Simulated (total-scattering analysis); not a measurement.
# Disordered Zn₅₀S₂₅Se₂₅: neighbours and angles

800 atoms of disordered Zn₅₀S₂₅Se₂₅ at 1200 K were simulated by classical molecular dynamics, Stillinger-Weber II-VI potential (Zhou et al., Phys. Rev. B 88, 085309 (2013)). The density is 4.36 g/cm³. All curves are averages over 8.0 ps. How it was made: 800 atoms placed at random at 4.56 g/cm³, melted at 2600 K for 8 ps, cooled at 50 K/ps.

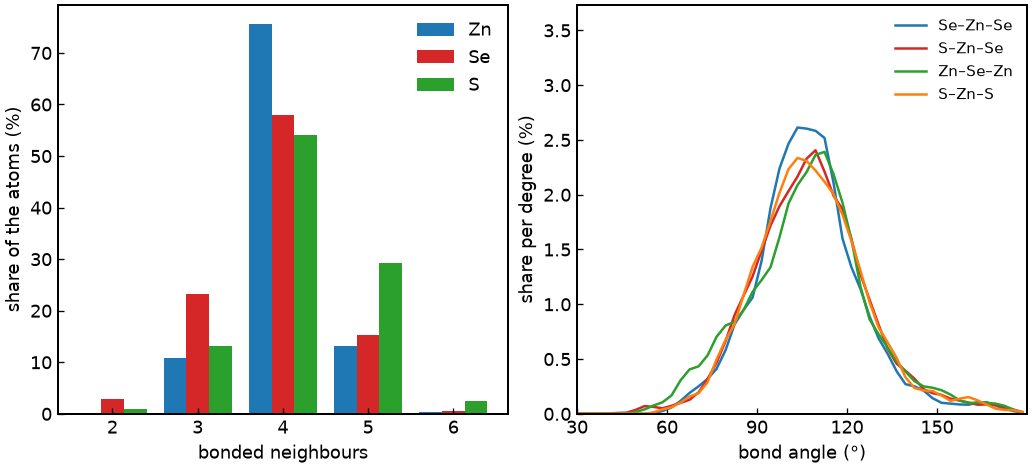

Two atoms count as bonded up to 3.28 Å for Zn–S and 3.28 Å for Zn–Se, each the first minimum of its pair function. 76 % of the Zn atoms have four neighbours (4.03 on average). 58 % of the Se atoms have four neighbours (3.87 on average). 54 % of the S atoms have four neighbours (4.19 on average). The Se–Zn–Se angle is most common between 98° and 116°. The S–Zn–Se angle is most often about 109°. The Zn–Se–Zn angle is most often about 111°.

Cost of the run (LAMMPS, dynamics of 91800 steps in all, Zn2SeS, 800 atoms): 2.1 min of wall time on 1 thread of Intel Xeon Platinum 8488C (Sapphire Rapids), shared host.
